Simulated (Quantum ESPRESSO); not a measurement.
Band-structure run of NaNiO2 (part 1 of 3)

NaNiO2 (4 atoms in the cell), computed with Kohn-Sham DFT of a periodic cell, r2SCAN, SG15 PBE 1.2, spin-polarised (Quantum ESPRESSO 7.5).

The structure derives from a Materials Project entry.

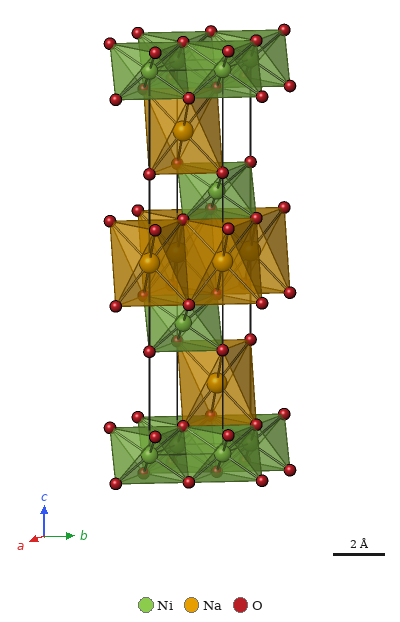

**Figure 1.** The structure as given in the input (polyhedral view of the cell 3 times as large as that of the calculation, set on its symmetry axes, seen slightly off an axis; polyhedra are completed across the faces of the cell). An atom can appear more than once, as a periodic image.

The input
```
&CONTROL
  calculation = 'scf'
  prefix = 'pwscf'
  outdir = './tmp'
  pseudo_dir = './pseudo'
  tprnfor = .true.
  disk_io = 'low'
/
&SYSTEM
  ibrav = 0
  celldm(1) = 8
  nat = 4
  ntyp = 3
  ecutwfc = 88
  nbnd = 31
  input_dft = 'r2scan'
  occupations = 'smearing'
  smearing = 'fd'
  degauss = 0.00367493
  nspin = 2
  starting_magnetization(1) = 0.0556
  starting_magnetization(2) = 0
  starting_magnetization(3) = 0
  nosym = .true.
/
&ELECTRONS
  conv_thr = 1d-08
  electron_maxstep = 120
  mixing_beta = 0.3
/
ATOMIC_SPECIES
Ni    58.6934 Ni_ONCV_PBE-1.2.upf
Na    22.9898 Na_ONCV_PBE-1.2.upf
O     15.9990 O_ONCV_PBE-1.2.upf
CELL_PARAMETERS alat
  0.3478494272002   0.2008309604237   1.2219083421442
 -0.3478494272002   0.2008309604237   1.2219083421442
  0.0000000000000  -0.4016619208475   1.2219083421442
ATOMIC_POSITIONS crystal
Ni     0.0000000000    0.0000000000    0.0000000000
Na     0.5000000000    0.5000000000    0.5000000000
O      0.7310343300    0.7310343300    0.7310343300
O      0.2689656700    0.2689656700    0.2689656700
K_POINTS automatic
4 4 4 0 0 0
```

File bands.in
```
&CONTROL
  calculation = 'bands'
  prefix = 'pwscf'
  outdir = './tmp'
  pseudo_dir = './pseudo'
  disk_io = 'low'
  verbosity = 'high'
/
&SYSTEM
  ibrav = 0
  celldm(1) = 8
  nat = 4
  ntyp = 3
  ecutwfc = 88
  nbnd = 31
  input_dft = 'r2scan'
  occupations = 'smearing'
  smearing = 'fd'
  degauss = 0.00367493
  nspin = 2
  starting_magnetization(1) = 0.0556
  starting_magnetization(2) = 0
  starting_magnetization(3) = 0
  nosym = .true.
/
&ELECTRONS
  conv_thr = 1d-08
  electron_maxstep = 120
  mixing_beta = 0.3
  diago_full_acc = .true.
  startingwfc = 'random'
/
ATOMIC_SPECIES
Ni    58.6934 Ni_ONCV_PBE-1.2.upf
Na    22.9898 Na_ONCV_PBE-1.2.upf
O     15.9990 O_ONCV_PBE-1.2.upf
CELL_PARAMETERS alat
  0.3478494272002   0.2008309604237   1.2219083421442
 -0.3478494272002   0.2008309604237   1.2219083421442
  0.0000000000000  -0.4016619208475   1.2219083421442
ATOMIC_POSITIONS crystal
Ni     0.0000000000    0.0000000000    0.0000000000
Na     0.5000000000    0.5000000000    0.5000000000
O      0.7310343300    0.7310343300    0.7310343300
O      0.2689656700    0.2689656700    0.2689656700
K_POINTS crystal
60
 0.0000000000  0.0000000000  0.0000000000 1
 0.0625000000  0.0000000000  0.0000000000 1
 0.1250000000  0.0000000000  0.0000000000 1
 0.1875000000  0.0000000000  0.0000000000 1
 0.2500000000  0.0000000000  0.0000000000 1
 0.3125000000  0.0000000000  0.0000000000 1
 0.3750000000  0.0000000000  0.0000000000 1
 0.4375000000  0.0000000000  0.0000000000 1
 0.5000000000  0.0000000000  0.0000000000 1
 0.5000000000  0.0369351600 -0.0369351600 1
 0.5000000000  0.0738703200 -0.0738703200 1
 0.5000000000  0.1108054800 -0.1108054800 1
 0.5000000000  0.1477406399 -0.1477406399 1
 0.5000000000  0.1846757999 -0.1846757999 1
 0.8153242001  0.5000000000  0.1846757999 1
 0.7837917801  0.5000000000  0.2162082199 1
 0.7522593601  0.5000000000  0.2477406399 1
 0.7207269401  0.5000000000  0.2792730599 1
 0.6891945200  0.5000000000  0.3108054800 1
 0.6576621000  0.5000000000  0.3423379000 1
 0.6261296800  0.5000000000  0.3738703200 1
 0.5945972600  0.5000000000  0.4054027400 1
 0.5630648400  0.5000000000  0.4369351600 1
 0.5315324200  0.5000000000  0.4684675800 1
 0.5000000000  0.5000000000  0.5000000000 1
 0.3750000000  0.3750000000  0.3750000000 1
 0.2500000000  0.2500000000  0.2500000000 1
 0.1250000000  0.1250000000  0.1250000000 1
 0.0000000000  0.0000000000  0.0000000000 1
 0.0311216273  0.0000000000 -0.0311216273 1
 0.0622432545  0.0000000000 -0.0622432545 1
 0.0933648818  0.0000000000 -0.0933648818 1
 0.1244865091  0.0000000000 -0.1244865091 1
 0.1556081363  0.0000000000 -0.1556081363 1
 0.1867297636  0.0000000000 -0.1867297636 1
 0.2178513909  0.0000000000 -0.2178513909 1
 0.2489730182  0.0000000000 -0.2489730182 1
 0.2800946454  0.0000000000 -0.2800946454 1
 0.3112162727  0.0000000000 -0.3112162727 1
 0.3423379000  0.0000000000 -0.3423379000 1
 0.6576621000  0.3423379000  0.0000000000 1
 0.6182465750  0.3817534250  0.0000000000 1
 0.5788310500  0.4211689500  0.0000000000 1
 0.5394155250  0.4605844750  0.0000000000 1
 0.5000000000  0.5000000000  0.0000000000 1
 0.6576621000  0.6576621000  0.1846757999 1
 0.6418958900  0.6418958900  0.2162082199 1
 0.6261296800  0.6261296800  0.2477406399 1
 0.6103634700  0.6103634700  0.2792730599 1
 0.5945972600  0.5945972600  0.3108054800 1
 0.5788310500  0.5788310500  0.3423379000 1
 0.5630648400  0.5630648400  0.3738703200 1
 0.5472986300  0.5472986300  0.4054027400 1
 0.5315324200  0.5315324200  0.4369351600 1
 0.5157662100  0.5157662100  0.4684675800 1
 0.5000000000  0.5000000000  0.5000000000 1
 0.5000000000  0.0000000000  0.0000000000 1
 0.6051080667  0.1141126333  0.1141126333 1
 0.7102161334  0.2282252666  0.2282252666 1
 0.8153242001  0.3423379000  0.3423379000 1
```

Run on 2 threads of Intel Xeon (Granite Rapids), 32 GiB of memory available, shared host.

Command:
```bash
OMP_NUM_THREADS=1 mpirun -n 2 pw.x -nk 2 -in pw.in > pw.out
OMP_NUM_THREADS=1 mpirun -n 2 pw.x -nk 2 -in bands.in > bands.out
```

Log
```
This program is part of the open-source Quantum ESPRESSO suite
     for quantum simulation of materials; please cite
         "P. Giannozzi et al., J. Phys.:Condens. Matter 21 395502 (2009);
         "P. Giannozzi et al., J. Phys.:Condens. Matter 29 465901 (2017);
         "P. Giannozzi et al., J. Chem. Phys. 152 154105 (2020);
          URL
     in publications or presentations arising from this work. More details at

     IMPORTANT: XC functional enforced from input :
     Exchange-correlation= R2SCAN
                           (   0   0   0   0   0 497 498)
     Any further DFT definition will be discarded
     Please, verify this is what you really want

     K-points division:     npool     =       2
     Subspace diagonalization in iterative solution of the eigenvalue problem:
     a serial algorithm will be used

     G-vector sticks info
     --------------------
     sticks:   dense  smooth     PW     G-vecs:    dense   smooth      PW
     Sum        1539    1539    473                29249    29249    4941

     Using Slab Decomposition

     bravais-lattice index     =            0
     lattice parameter (alat)  =       8.0000  a.u.
     unit-cell volume          =     262.2297 (a.u.)^3
     number of atoms/cell      =            4
     number of atomic types    =            3
     number of electrons       =        39.00
     number of Kohn-Sham states=           31
     kinetic-energy cutoff     =      88.0000  Ry
     charge density cutoff     =     352.0000  Ry
     scf convergence threshold =      1.0E-08
     mixing beta               =       0.3000
     number of iterations used =            8  plain     mixing
     Exchange-correlation= R2SCAN
                           (   0   0   0   0   0 497 498)

     celldm(1)=   8.000000  celldm(2)=   0.000000  celldm(3)=   0.000000
     celldm(4)=   0.000000  celldm(5)=   0.000000  celldm(6)=   0.000000

     crystal axes: (cart. coord. in units of alat)
               a(1) = (   0.347849   0.200831   1.221908 )
               a(2) = (  -0.347849   0.200831   1.221908 )
               a(3) = (   0.000000  -0.401662   1.221908 )

     reciprocal axes: (cart. coord. in units 2 pi/alat)
               b(1) = (  1.437404  0.829885  0.272797 )
               b(2) = ( -1.437404  0.829885  0.272797 )
               b(3) = (  0.000000 -1.659771  0.272797 )

     PseudoPot. # 1 for Ni read from file:
     Ni_ONCV_PBE-1.2.upf
     Pseudo is Norm-conserving, Zval = 18.0
     Generated using ONCVPSP code by D. R. Hamann
     Using radial grid of  602 points,  6 beta functions with:
                l(1) =   0
                l(2) =   0
                l(3) =   1
                l(4) =   1
                l(5) =   2
                l(6) =   2

     PseudoPot. # 2 for Na read from file:
     Na_ONCV_PBE-1.2.upf
     Pseudo is Norm-conserving, Zval =  9.0
     Generated using ONCVPSP code by D. R. Hamann
     Using radial grid of  602 points,  4 beta functions with:
                l(1) =   0
                l(2) =   0
                l(3) =   1
                l(4) =   1

     PseudoPot. # 3 for O  read from file:
     O_ONCV_PBE-1.2.upf
     Pseudo is Norm-conserving, Zval =  6.0
     Generated using ONCVPSP code by D. R. Hamann
     Using radial grid of  602 points,  4 beta functions with:
                l(1) =   0
                l(2) =   0
                l(3) =   1
                l(4) =   1

     atomic species   valence    mass     pseudopotential
     Ni               18.00    58.69340     Ni( 1.00)
     Na                9.00    22.98980     Na( 1.00)
     O                 6.00    15.99900     O ( 1.00)

     Starting magnetic structure
     atomic species   magnetization
     Ni              0.056
     Na              0.000
     O               0.000

     No symmetry found

   Cartesian axes

     site n.     atom                  positions (alat units)
         1        Ni     tau(   1) = (   0.0000000   0.0000000   0.0000000  )
         2        Na     tau(   2) = (   0.0000000  -0.0000000   1.8328625  )
         3        O      tau(   3) = (   0.0000000  -0.0000000   2.6797708  )
         4        O      tau(   4) = (  -0.0000000  -0.0000000   0.9859542  )

     number of k points=    36  Fermi-Dirac smearing, width (Ry)=  0.0037
                       cart. coord. in units 2pi/alat
        k(    1) = (   0.0000000   0.0000000   0.0000000), wk =   0.0156250
        k(    2) = (   0.0000000  -0.4149427   0.0681993), wk =   0.0312500
        k(    3) = (  -0.0000000   0.8298853  -0.1363987), wk =   0.0156250
        k(    4) = (  -0.3593509   0.2074713   0.0681993), wk =   0.0312500
        k(    5) = (  -0.3593509  -0.2074713   0.1363987), wk =   0.0312500
        k(    6) = (  -0.3593509   1.0373567  -0.0681993), wk =   0.0312500
        k(    7) = (  -0.3593509   0.6224140   0.0000000), wk =   0.0312500
        k(    8) = (   0.7187018  -0.4149427  -0.1363987), wk =   0.0156250
        k(    9) = (   0.7187018  -0.8298853  -0.0681993), wk =   0.0312500
        k(   10) = (   0.7187018   0.4149427  -0.2727973), wk =   0.0156250
        k(   11) = (   0.3593509   0.2074713   0.0681993), wk =   0.0312500
        k(   12) = (   0.3593509  -0.2074713   0.1363987), wk =   0.0312500
        k(   13) = (   0.3593509   1.0373567  -0.0681993), wk =   0.0312500
        k(   14) = (   0.3593509   0.6224140   0.0000000), wk =   0.0312500
        k(   15) = (   0.0000000   0.4149427   0.1363987), wk =   0.0312500
        k(   16) = (   0.0000000   0.0000000   0.2045980), wk =   0.0312500
        k(   17) = (  -0.0000000   1.2448280   0.0000000), wk =   0.0312500
        k(   18) = (  -0.0000000   0.8298853   0.0681993), wk =   0.0312500
        k(   19) = (   1.0780527  -0.2074713  -0.0681993), wk =   0.0312500
        k(   20) = (   1.0780527  -0.6224140  -0.0000000), wk =   0.0312500
        k(   21) = (   1.0780527   0.6224140  -0.2045980), wk =   0.0312500
        k(   22) = (   1.0780527   0.2074713  -0.1363987), wk =   0.0312500
        k(   23) = (   0.7187018   0.0000000   0.0000000), wk =   0.0312500
        k(   24) = (   0.7187018  -0.4149427   0.0681993), wk =   0.0312500
        k(   25) = (   0.7187018   0.8298853  -0.1363987), wk =   0.0312500
        k(   26) = (   0.7187018   0.4149427  -0.0681993), wk =   0.0312500
        k(   27) = (  -0.7187018  -0.4149427  -0.1363987), wk =   0.0156250
        k(   28) = (  -0.7187018  -0.8298853  -0.0681993), wk =   0.0312500
        k(   29) = (  -0.7187018   0.4149427  -0.2727973), wk =   0.0156250
        k(   30) = (  -1.0780527  -0.2074713  -0.0681993), wk =   0.0312500
        k(   31) = (  -1.0780527  -0.6224140  -0.0000000), wk =   0.0312500
        k(   32) = (  -1.0780527   0.6224140  -0.2045980), wk =   0.0312500
        k(   33) = (  -1.0780527   0.2074713  -0.1363987), wk =   0.0312500
        k(   34) = (   0.0000000  -0.8298853  -0.2727973), wk =   0.0156250
        k(   35) = (   0.0000000  -1.2448280  -0.2045980), wk =   0.0312500
        k(   36) = (  -0.0000000   0.0000000  -0.4091960), wk =   0.0156250

     Dense  grid:    29249 G-vectors     FFT dimensions: (  64,  64,  64)

     WARNING: libxc functional with ID  497 depends
      on external parameters: check the user_guide of
      QE if you need to modify them or to check their
      default values.

     WARNING: libxc functional with ID  498 depends
      on external parameters: check the user_guide of
      QE if you need to modify them or to check their
      default values.
     Generating pointlists ...
     new r_m :   0.1922 (alat units)  1.5373 (a.u.) for type    1
     new r_m :   0.2267 (alat units)  1.8134 (a.u.) for type    2
     new r_m :   0.1922 (alat units)  1.5373 (a.u.) for type    3

     Initial potential from superposition of free atoms

     starting charge      38.8299, renormalised to      39.0000
     Starting wfcs are random

     Self-consistent Calculation

     iteration #  1     ecut=    88.00 Ry     beta= 0.30
     Davidson diagonalization with overlap
     ethr =  1.00E-02,  avg # of iterations =  9.4

     total energy              =    -457.28439013 Ry
     estimated scf accuracy    <      35.95565245 Ry

     total magnetization       =     1.00 Bohr mag/cell
     absolute magnetization    =     1.00 Bohr mag/cell

     iteration #  2     ecut=    88.00 Ry     beta= 0.30
     Davidson diagonalization with overlap
     ethr =  1.00E-02,  avg # of iterations =  1.0

     total energy              =    -457.41289125 Ry
     estimated scf accuracy    <      14.02279197 Ry

     total magnetization       =     0.98 Bohr mag/cell
     absolute magnetization    =     0.99 Bohr mag/cell

     iteration #  3     ecut=    88.00 Ry     beta= 0.30
     Davidson diagonalization with overlap
     ethr =  1.00E-02,  avg # of iterations =  1.0

     total energy              =    -457.51418010 Ry
     estimated scf accuracy    <       6.55293596 Ry

     total magnetization       =     1.00 Bohr mag/cell
     absolute magnetization    =     1.02 Bohr mag/cell

     iteration #  4     ecut=    88.00 Ry     beta= 0.30
     Davidson diagonalization with overlap
     ethr =  1.00E-02,  avg # of iterations =  1.0

     total energy              =    -457.59024089 Ry
     estimated scf accuracy    <       0.07679113 Ry

     total magnetization       =     1.00 Bohr mag/cell
     absolute magnetization    =     1.05 Bohr mag/cell

     iteration #  5     ecut=    88.00 Ry     beta= 0.30
     Davidson diagonalization with overlap
     ethr =  1.97E-04,  avg # of iterations =  1.1

     total energy              =    -457.59404622 Ry
     estimated scf accuracy    <       0.01231506 Ry

     total magnetization       =     1.00 Bohr mag/cell
     absolute magnetization    =     1.05 Bohr mag/cell

     iteration #  6     ecut=    88.00 Ry     beta= 0.30
     Davidson diagonalization with overlap
     ethr =  3.16E-05,  avg # of iterations =  1.6

     total energy              =    -457.59486310 Ry
     estimated scf accuracy    <       0.00804458 Ry

     total magnetization       =     1.00 Bohr mag/cell
     absolute magnetization    =     1.06 Bohr mag/cell

     iteration #  7     ecut=    88.00 Ry     beta= 0.30
     Davidson diagonalization with overlap
     ethr =  2.06E-05,  avg # of iterations =  1.1

     total energy              =    -457.59562187 Ry
     estimated scf accuracy    <       0.00240354 Ry

     total magnetization       =     1.00 Bohr mag/cell
     absolute magnetization    =     1.11 Bohr mag/cell

     iteration #  8     ecut=    88.00 Ry     beta= 0.30
     Davidson diagonalization with overlap
     ethr =  6.16E-06,  avg # of iterations =  1.4

     total energy              =    -457.59559594 Ry
     estimated scf accuracy    <       0.00271442 Ry

     total magnetization       =     1.00 Bohr mag/cell
     absolute magnetization    =     1.11 Bohr mag/cell

     iteration #  9     ecut=    88.00 Ry     beta= 0.30
     Davidson diagonalization with overlap
     ethr =  6.16E-06,  avg # of iterations =  1.1

     total energy              =    -457.59561544 Ry
     estimated scf accuracy    <       0.00077306 Ry

     total magnetization       =     1.00 Bohr mag/cell
     absolute magnetization    =     1.13 Bohr mag/cell
```
